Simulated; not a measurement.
# Which axis? Three views of MnNbP

MnNbP (space group Pnma, No. 62); a = 6.089 Å, b = 3.571 Å and c = 7.035 Å. Cell and atoms were relaxed with PBEsol.

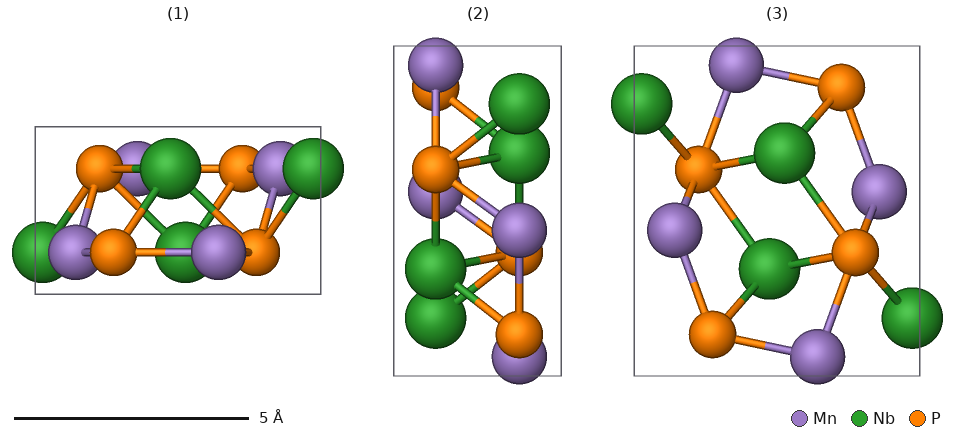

**Panel (1) looks down which axis?** Down c: its outline is spanned by a and b (6.09 by 3.57 Å), which the scale bar confirms.

**Panel (2) looks down which axis?** Down a: its outline is spanned by b and c (3.57 by 7.04 Å), which the scale bar confirms.

**Panel (3) looks down which axis?** Down b: its outline is spanned by a and c (6.09 by 7.04 Å), which the scale bar confirms.

Cost of the run (cell relaxation, PBEsol, spin-polarised, MnNbP, 12 atoms, k-mesh 8×12×6, cutoff 420 eV): 9.5 min of wall time on 8 threads of Arm Neoverse V1, shared host.
